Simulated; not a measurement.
# TiAl₂: crystal structure

TiAl₂, tetragonal, space group I4₁/amd (No. 141), with a = 3.935 Å and c = 24.116 Å. The picture shows the structure after relaxing cell and atoms with PBEsol.

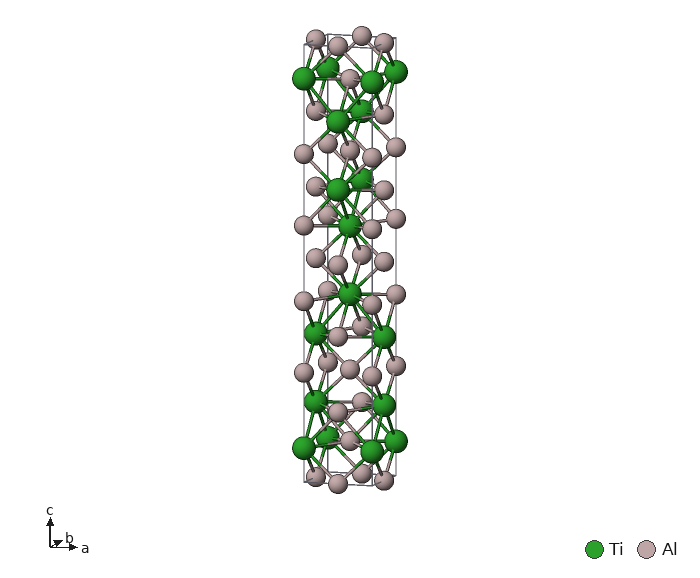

The frame is the conventional cell.

Each Ti has ten Al and two Ti neighbours, ten at 2.72–2.85 Å and two at 3.00 Å, at the corners of a distorted cuboctahedron. Of the 16 Al atoms in the cell, 8 have six Ti neighbours, 2.79–2.85 Å away. The other 8 have four Ti neighbours, 2.72 Å away, in a flat square.

With 8 formula units in a cell of 373.4 Å³ the density is 3.62 g/cm³. The run says nothing on whether this crystal structure is the stable one.

Run time: 9 min on 1 thread of Arm Neoverse V1, shared host (cell relaxation, PBEsol, TiAl2, 12 atoms, k-mesh 14×14×14, cutoff 420 eV).
